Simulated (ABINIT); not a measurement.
# The band structure of CsCdCl₃

CsCdCl₃ (space group Pm3̄m, No. 221); a = 5.200 Å. These bands were computed with LDA in ABINIT (a plane-wave cutoff of 1279 eV). Dots are the computed points. Zero is the top of the valence band.

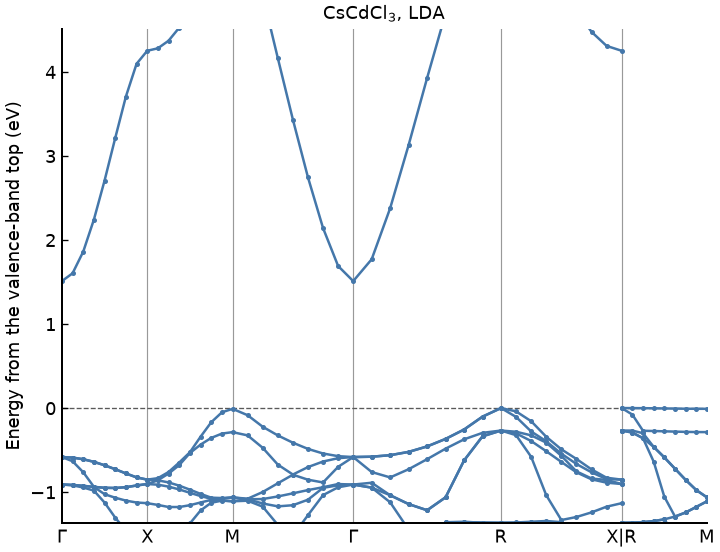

On the lines shown, the highest filled state is at R, the lowest empty one at Γ. The gap between them is 1.51 eV and indirect; the smallest vertical gap is 2.09 eV, at Γ. Another maximum, at M, lies only 9 meV lower. LDA as a rule gives too small a gap, so the measured one is probably larger. Spin–orbit coupling isn't included.

Wall times in the study that this comes from, which may hold more runs than are used here (ABINIT, LDA, CsCdCl3, 5 atoms, cutoff 47 Ha), all on 4 MPI ranks of Arm Neoverse V1, shared host:

| run | k-mesh | wall time |
| --- | --- | --- |
| SCF | 4×4×4 | 1.7 min |
| bands | – | 3.8 min |

Each time is that of one step. Some steps read the files of earlier runs, which need not all be listed here.
